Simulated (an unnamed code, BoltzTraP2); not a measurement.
# Carriers in PbSe, part 2 of 3

Wanted: the gap, valleys, effective masses and constant-relaxation-time transport of PbSe.

unnamed code; DFT LDA, scalar-relativistic, plane waves, PAW.

So far, gap on the ground-state mesh (eV): step 2 (a first look on a coarse mesh) 1.11; step 3 (relaxing cell and atoms, k-mesh 8×8×6, smearing width 0.02 eV) 0.816. The relaxed cell has a, b, c = 4.197, 11.653, 4.369 Å (conventional setting).

### Step 4. Relaxing the structure

This relaxation starts from the cell in which the run before ended, with a plane-wave basis chosen for that cell.

input.yaml reads:

```yaml
crystal:
  lattice:
    - [2.0985589122, -5.8265026857, 0.0]
    - [2.0985589122, 5.8265026857, 0.0]
    - [0.0, 0.0, 4.3688956415]
  atoms:
    - { symbol: Pb, position: [0.626383593, 0.373616407, 0.75] }
    - { symbol: Pb, position: [0.373616407, 0.626383593, 0.25] }
    - { symbol: Se, position: [0.8665324634, 0.1334675366, 0.75] }
    - { symbol: Se, position: [0.1334675366, 0.8665324634, 0.25] }
kpoints:
  mp_grid: { grid: [8, 8, 6] }
hamiltonian:
  xc: lda
scf:
  occupations: { method: gaussian, width: 0.02 }
output:
  forces: true
  stress: true
  eigenvalues: true
  write_density: true
  write_potential: true
  elf: true
  volumetric_format: npy
relax:
  adjacent_minimum: "off"
  f_tol: 0.005
  max_steps: 80
  cell: { stress_tol: 0.05 }
```

On the command line:

```bash
$ dft run input.yaml --threads 2 --pin off --max-ram 5120MiB --backend cpu --events-out ev --progress --plain --runs-dir out
```

Numbers of over 12 decimals in the logs are rounded to 6 here.

Output:

```text
[...]
Crystal: 4 atoms, lattice volume = 106.839 Å³
Basis set: ecut = 420 eV, 2063 PW (Γ)
Bands: 36, of which v1, the nominal top of the filled ones, is band 30 counted from 1 (29 counted from 0)
Symmetry: 8 space group operations
[...]
k-points: 84 of 384
[...]
--- Relaxed structure (1 steps of the walk, 1 accepted, 1 SCFs on fresh bases) ---
[...]
cell:  # Å, volume = 106.8392 Å³
    - [2.0985589122, -5.8265026857, 0.0]
    - [2.0985589122, 5.8265026857, 0.0]
    - [0.0, 0.0, 4.3688956415]
  atoms:
    - { symbol: Pb, position: [0.626383593, 0.373616, 0.75] }
    - { symbol: Pb, position: [0.373616, 0.626383593, 0.25] }
    - { symbol: Se, position: [0.866532, 0.1334675366, 0.75] }
    - { symbol: Se, position: [0.1334675366, 0.866532, 0.25] }
[key lines of the parts left out:]
SCF converged after 5 iterations
Free energy (F): -33973.143365 eV
Fermi energy:    9.664215 eV
P = ⅓ Tr σ = -0.0095 GPa (-0.095 kbar)
```

Wall time 5.5 s (2 threads of AMD EPYC 9R45, shared host); peak memory 0.63 GiB.

Little changed from the start: no atom moved by 0.005 Å and no cell edge by 0.1 %.

### Step 5. Tighter thresholds

The runs that follow take small differences, which need a base closer to rest than an ordinary relaxation gives.

input.yaml, the sections that differ from step 4:

```yaml
scf:
  occupations: { method: fixed }
output:
  forces: true
  stress: true
  eigenvalues: true
relax:
  adjacent_minimum: "off"
  f_tol: 0.001
  max_steps: 60
  cell: { stress_tol: 0.01 }
# crystal, kpoints, hamiltonian: as in step 4
```

Output:

```text
[...]
Crystal: 4 atoms, lattice volume = 106.839 Å³
Basis set: ecut = 420 eV, 2063 PW (Γ)
Bands: 36, of which v1, the nominal top of the filled ones, is band 30 counted from 1 (29 counted from 0)
Symmetry: 8 space group operations
[...]
k-points: 84 of 384
[...]
--- Relaxed structure (3 steps of the walk, 3 accepted, 1 SCFs on fresh bases) ---
[...]
cell:  # Å, volume = 106.8018 Å³
    - [2.098053, -5.826847, 0]
    - [2.098053, 5.826847, 0]
    - [0, 0, 4.368158]
  atoms:
    - { symbol: Pb, position: [0.626348, 0.373652, 0.750000] }
    - { symbol: Pb, position: [0.373652, 0.626348, 0.25] }
    - { symbol: Se, position: [0.866590, 0.133410, 0.750000] }
    - { symbol: Se, position: [0.133410, 0.866590, 0.25] }
[key lines of the parts left out:]
SCF converged after 5 iterations
Free energy (F): -33973.143374 eV
Fermi energy:    9.262393 eV
P = ⅓ Tr σ = 0.0005 GPa (0.005 kbar)
```

The job ended after 9.3 s (2 threads; peak memory 0.62 GiB).

Little changed from the start: no atom moved by 0.005 Å and no cell edge by 0.1 %.

This step gave:

```yaml
pressure: 5.03e-4 GPa
volume_per_atom: 26.70 Å³
gap_on_the_ground_state_mesh: 0.8114 eV
direct_gap_on_the_ground_state_mesh: 0.9518 eV
```

### Step 6. Bands over the whole zone

Transport needs the bands over the whole zone. They are solved at fixed density on 14×14×12 points, with empty bands.

input.yaml reads:

```yaml
crystal:
  lattice:
    - [2.0980527452, -5.8268473988, 0.0]
    - [2.0980527452, 5.8268473988, 0.0]
    - [0.0, 0.0, 4.3681579262]
  atoms:
    - { symbol: Pb, position: [0.6263483538, 0.3736516462, 0.75] }
    - { symbol: Pb, position: [0.3736516462, 0.6263483538, 0.25] }
    - { symbol: Se, position: [0.8665900195, 0.1334099805, 0.75] }
    - { symbol: Se, position: [0.1334099805, 0.8665900195, 0.25] }
kpoints:
  mp_grid: { grid: [8, 8, 6] }
  band_path:
    path:
      - [[0.0, 0.0, 0.0], [-0.5, 0.5, 0.0], [-0.28241198, 0.71758802, 0.0]]
      - [[0.28241198, 0.28241198, 0.0], [0.0, 0.0, 0.0], [0.0, 0.0, 0.5], [0.28241198, 0.28241198, 0.5]]
      - [[-0.28241198, 0.71758802, 0.5], [-0.5, 0.5, 0.5], [-0.5, 0.5, 0.0]]
      - [[0.0, 0.0, 0.0], [0.0, 0.5, 0.0], [0.0, 0.5, 0.5], [0.0, 0.0, 0.5], [-0.5, 0.5, 0.5]]
    npoints: 8
hamiltonian:
  xc: lda
scf:
  occupations: { method: gaussian, width: 0.01 }
  n_extra_bands: 10
output:
  eigenvalues: true
  boltztrap: { nscf_kmesh: [14, 14, 12] }
checkpoint:
  read: start.run
  write: ck
  compress: false
  write_wavefunctions: false
  write_every: 100000
```

Output:

```text
[...]
Crystal: 4 atoms, lattice volume = 106.802 Å³
Basis set: ecut = 420 eV, 2063 PW (Γ)
Bands: 40, of which v1, the nominal top of the filled ones, is band 30 counted from 1 (29 counted from 0)
Symmetry: 8 space group operations
[...]
k-points: 84 of 384
[...]
SCF iter   7: F=-33973.143374 eV  HF=-33973.143374 eV  |F-HF|=0.00e0  |Δ(HF+E_count)|=    0.00e0  Δρ=3.91e-8  dr2=9.64e-13  ethr=1.00e-12  ⟨swp⟩=1.2  Hψ=7269  notcnv=0
SCF 1 converged in 7 iterations: F = -33973.143374 eV  dr2 = 9.64e-13
[...]
NSCF: frozen V_eff on 92 k-points
[...]
SCF converged after 7 iterations
Free energy (F): -33973.143374 eV
[...]
Internal energy: -33973.143374 eV  (E = F + TS)
E sigma→0 (E₀):  -33973.143374 eV
Fermi energy:    9.668135 eV
[...]
--- Band table (eV; the first three rows and the last of 84) ---
  k-point 0: bands = [... 26 lower, 6.9278, 7.2970, 7.7496, 8.6318, 13.4553, 13.5740, 14.0399, 14.5263, ... 6 higher]
  k-point 1: bands = [... 26 lower, 7.1442, 7.5026, 8.0637, 8.4113, 13.0018, 13.2365, 13.3568, 13.7959, ... 6 higher]
  k-point 2: bands = [... 26 lower, 7.7112, 7.9999, 8.4052, 8.7909, 11.5676, 11.5710, 11.9136, 12.2950, ... 6 higher]
  k-point 83: bands = [... 26 lower, 8.3191, 8.3191, 8.6655, 8.6655, 10.4781, 10.4781, 12.0600, 12.0600, ... 6 higher]
```

It took 11 s on 2 threads; peak memory 0.97 GiB; 22 s of CPU time.

Electronic bands along the path, in eV, zero at the Fermi level of the run; v1 is the highest filled band, c1 the lowest empty one:

```csv
point,v4,v3,v2,v1,c1,c2,c3,c4
Γ,-2.74,-2.37,-1.92,-1.04,3.79,3.91,4.37,4.86
Y,-2.73,-1.95,-1.66,-1.26,0.61,3.70,3.78,4.04
C0,-1.69,-1.59,-1.02,-0.91,0.73,0.81,0.86,2.09
jump to Σ0,-1.69,-1.59,-1.02,-0.91,0.73,0.81,0.86,2.09
Γ,-2.74,-2.37,-1.92,-1.04,3.79,3.91,4.37,4.86
Z,-1.44,-1.44,-0.41,-0.41,0.88,0.88,1.73,1.73
A0,-3.48,-3.48,-1.88,-1.88,2.56,2.56,5.17,5.17
jump to E0,-3.48,-3.48,-1.88,-1.88,2.56,2.56,5.17,5.17
T,-1.35,-1.35,-1.00,-1.00,0.81,0.81,2.39,2.39
Y,-2.73,-1.95,-1.66,-1.26,0.61,3.70,3.78,4.04
jump to Γ,-2.74,-2.37,-1.92,-1.04,3.79,3.91,4.37,4.86
S,-1.90,-1.46,-1.06,-0.70,0.97,1.02,1.03,2.25
R,-4.06,-4.06,-1.78,-1.78,2.54,2.54,5.29,5.29
Z,-1.44,-1.44,-0.41,-0.41,0.88,0.88,1.73,1.73
T,-1.35,-1.35,-1.00,-1.00,0.81,0.81,2.39,2.39
```

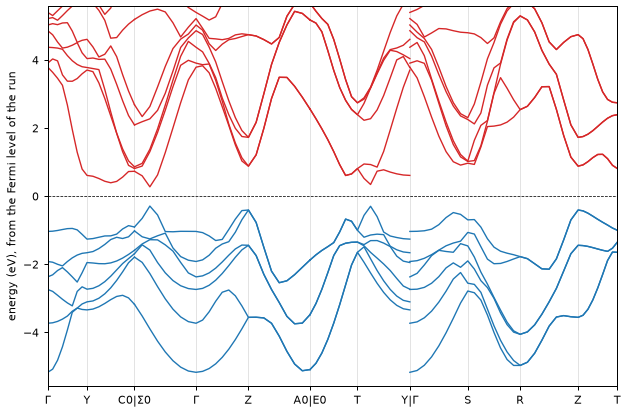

Electronic bands along the path; lines of filled and empty bands in two colours.

On this path the gap is direct, 0.56 eV, with the valence top between Σ0 and Γ and the conduction bottom between Σ0 and Γ.

### Step 7. Search between mesh points

An extremum need not lie on a mesh point. Small steps around each candidate give slope and curvature, and a Newton step moves towards the true extremum.

input.yaml, the sections that differ from step 6:

```yaml
kpoints:
  mp_grid: { grid: [8, 8, 6] }
output:
  eigenvalues: true
  eigenstates:
    kpoints:
      - [0.214285714, 0.214285714, 0.0]
      - [0.23326516, 0.23326516, 0.0]
      - [0.161574774, 0.266996655, 0.0]
      - [0.214285714, 0.214285714, 0.039515315]
      - [0.190433945, 0.264978473, 0.0]
      - [0.264978473, 0.190433945, 0.0]
      - [0.227706209, 0.227706209, 0.027941548]
      - [0.227706209, 0.227706209, -0.027941548]
      [... 87 more points cut here ...]
# crystal, hamiltonian, scf, checkpoint: as in step 6
```

Output:

```text
[...]
Crystal: 4 atoms, lattice volume = 106.802 Å³
Basis set: ecut = 420 eV, 2063 PW (Γ)
Bands: 40, of which v1, the nominal top of the filled ones, is band 30 counted from 1 (29 counted from 0)
Symmetry: 8 space group operations
[...]
k-points: 84 of 384
[...]
SCF iter   7: F=-33973.143374 eV  HF=-33973.143374 eV  |F-HF|=0.00e0  |Δ(HF+E_count)|=    0.00e0  Δρ=3.91e-8  dr2=9.64e-13  ethr=1.00e-12  ⟨swp⟩=1.2  Hψ=7269  notcnv=0
SCF 1 converged in 7 iterations: F = -33973.143374 eV  dr2 = 9.64e-13
[...]
SCF converged after 7 iterations
Free energy (F): -33973.143374 eV
[...]
Internal energy: -33973.143374 eV  (E = F + TS)
E sigma→0 (E₀):  -33973.143374 eV
Fermi energy:    9.668135 eV
[...]
--- Band table (eV; the first three rows and the last of 84) ---
  k-point 0: bands = [... 26 lower, 6.9278, 7.2970, 7.7496, 8.6318, 13.4553, 13.5740, 14.0399, 14.5263, ... 6 higher]
  k-point 1: bands = [... 26 lower, 7.1442, 7.5026, 8.0637, 8.4113, 13.0018, 13.2365, 13.3568, 13.7959, ... 6 higher]
  k-point 2: bands = [... 26 lower, 7.7112, 7.9999, 8.4052, 8.7909, 11.5676, 11.5710, 11.9136, 12.2950, ... 6 higher]
  k-point 83: bands = [... 26 lower, 8.3191, 8.3191, 8.6655, 8.6655, 10.4781, 10.4781, 12.0600, 12.0600, ... 6 higher]
```

Run time: 4.6 s. Hardware: 2 threads; peak memory 0.61 GiB; 8.9 s of CPU time.

### Step 8. Locating the extrema

input.yaml, the sections that differ from step 7:

```yaml
output:
  eigenvalues: true
  eigenstates:
    kpoints:
      - [0.210750463, 0.210750463, 0.0]
      - [0.217076945, 0.217076945, 0.0]
      - [0.19318015, 0.228320777, 0.0]
      - [0.210750463, 0.210750463, 0.013171772]
      - [0.202799873, 0.227648049, 0.0]
      - [0.227648049, 0.202799873, 0.0]
      - [0.215223961, 0.215223961, 0.009313849]
      - [0.215223961, 0.215223961, -0.009313849]
      [... 87 more points cut here ...]
# crystal, kpoints, hamiltonian, scf, checkpoint: as in step 7
```

Output:

```text
[...]
Crystal: 4 atoms, lattice volume = 106.802 Å³
Basis set: ecut = 420 eV, 2063 PW (Γ)
Bands: 40, of which v1, the nominal top of the filled ones, is band 30 counted from 1 (29 counted from 0)
Symmetry: 8 space group operations
[...]
k-points: 84 of 384
[...]
--- Band table (eV; the first three rows and the last of 84) ---
  k-point 0: bands = [... 26 lower, 6.9278, 7.2970, 7.7496, 8.6318, 13.4553, 13.5740, 14.0399, 14.5263, ... 6 higher]
  k-point 1: bands = [... 26 lower, 7.1442, 7.5026, 8.0637, 8.4113, 13.0018, 13.2365, 13.3568, 13.7959, ... 6 higher]
  k-point 2: bands = [... 26 lower, 7.7112, 7.9999, 8.4052, 8.7909, 11.5676, 11.5710, 11.9136, 12.2950, ... 6 higher]
  k-point 83: bands = [... 26 lower, 8.3191, 8.3191, 8.6655, 8.6655, 10.4781, 10.4781, 12.0600, 12.0600, ... 6 higher]
[key lines of the parts left out:]
SCF converged after 7 iterations
Free energy (F): -33973.143374 eV
Fermi energy:    9.668135 eV
```

It took 4.5 s on 2 threads; peak memory 0.61 GiB; 8.7 s of CPU time.

### Step 9. Curvature at the band edges

Central differences along 13 directions give the curvature at each extremum. Two step lengths are used, which the caption names.

input.yaml, the sections that differ from step 8:

```yaml
output:
  eigenvalues: true
  eigenstates:
    kpoints:
      - [0.209207136, 0.209207136, 0.0]
      - [0.21187846, 0.21187846, 0.0]
      - [0.201788163, 0.216626108, 0.0]
      - [0.209207136, 0.209207136, 0.005561711]
      - [0.205850041, 0.216342053, 0.0]
      - [0.216342053, 0.205850041, 0.0]
      - [0.211096047, 0.211096047, 0.003932724]
      - [0.211096047, 0.211096047, -0.003932724]
      [... 257 more points cut here ...]
# crystal, kpoints, hamiltonian, scf, checkpoint: as in step 8
```

Output:

```text
[...]
Crystal: 4 atoms, lattice volume = 106.802 Å³
Basis set: ecut = 420 eV, 2063 PW (Γ)
Bands: 40, of which v1, the nominal top of the filled ones, is band 30 counted from 1 (29 counted from 0)
Symmetry: 8 space group operations
[...]
k-points: 84 of 384
[...]
SCF iter   7: F=-33973.143374 eV  HF=-33973.143374 eV  |F-HF|=0.00e0  |Δ(HF+E_count)|=    0.00e0  Δρ=3.91e-8  dr2=9.64e-13  ethr=1.00e-12  ⟨swp⟩=1.2  Hψ=7269  notcnv=0
SCF 1 converged in 7 iterations: F = -33973.143374 eV  dr2 = 9.64e-13
[...]
SCF converged after 7 iterations
Free energy (F): -33973.143374 eV
[...]
Internal energy: -33973.143374 eV  (E = F + TS)
E sigma→0 (E₀):  -33973.143374 eV
Fermi energy:    9.668135 eV
[...]
--- Band table (eV; the first three rows and the last of 84) ---
  k-point 0: bands = [... 26 lower, 6.9278, 7.2970, 7.7496, 8.6318, 13.4553, 13.5740, 14.0399, 14.5263, ... 6 higher]
  k-point 1: bands = [... 26 lower, 7.1442, 7.5026, 8.0637, 8.4113, 13.0018, 13.2365, 13.3568, 13.7959, ... 6 higher]
  k-point 2: bands = [... 26 lower, 7.7112, 7.9999, 8.4052, 8.7909, 11.5676, 11.5710, 11.9136, 12.2950, ... 6 higher]
  k-point 83: bands = [... 26 lower, 8.3191, 8.3191, 8.6655, 8.6655, 10.4781, 10.4781, 12.0600, 12.0600, ... 6 higher]
```

It took 7.7 s on 2 threads; peak memory 0.81 GiB; 15 s of CPU time.

Numbers from this step:

```
gap                             : 0.552 eV
least direct gap at the extrema : 0.5536 eV
```

Principal masses from central differences at 0.008 and 0.03 1/Å; none where several bands meet, where no mass tensor could be fitted or where the gap at the point is too small for a parabola; further search points (duplicates, points on the flank of a listed extremum, points without a mass tensor) are left out. Band extrema:

```csv
band,point,k1,k2,k3,valleys in the zone,degeneracy,E - E_VBM (eV),direct gap there (eV),m1 (m_e),m2 (m_e),m3 (m_e),DOS mass of one valley (m_e),conductivity mass (m_e),non-parabolicity (1/eV)
conduction,Γ-SIGMA_0 0.74,0.2092,0.2092,0,2,1,0.552,0.5538,0.0756,0.0958,0.136,0.0994,0.0966,1.3
conduction,"(-0.61,0.39,0)",0.3891,0.3891,0,2,1,0.6745,1.561,0.0655,0.56,1.33,0.365,0.169,0.48
valence,Γ-SIGMA_0 0.73,0.2072,0.2072,0,2,1,0,0.5536,0.0786,0.114,0.719,0.186,0.131,2.1
valence,"(0.31,-0.31,0.39)",0.3146,-0.3146,0.393,4,1,-0.0479,0.9969,0.111,0.116,14,0.565,0.17,1.1
```

Cartesian directions of the cell. Directional masses, by row:

```csv
band,point,branch from the edge,offset from the edge (eV),m along 100 (m_e),m along 010 (m_e),m along 001 (m_e),m along 110 (m_e),m along 101 (m_e),m along 011 (m_e),m along 111 (m_e)
conduction,Γ-SIGMA_0 0.74,1,0,0.0755,0.136,0.0957,0.097,0.0846,0.112,0.0966
conduction,"(-0.61,0.39,0)",1,0,0.56,0.0656,1.33,0.117,0.791,0.125,0.168
valence,Γ-SIGMA_0 0.73,1,0,0.0785,0.725,0.114,0.142,0.0933,0.197,0.131
valence,"(0.31,-0.31,0.39)",1,0,0.111,2.59,0.12,0.213,0.116,0.367,0.208
```

The refined gap is 0.552 eV, 259 meV under the value on the ground-state mesh, which misses an extremum. Spin–orbit coupling is left out, and with these heavy atoms it can move the edges and change the masses.

(Continued in part 3 of 3.)

[Launcher and loader lines and one remark on files are left out of these logs.]

[Logs are printed without paths, hosts, clocks, repeated set-up lines and the standing remarks that a program may print on its own settings, such as how far it seeks lower states.]

[Hosts, paths, dates, database ids (printed as entryN), source tags and the programs' standing remarks are cut or masked in the printed files.]
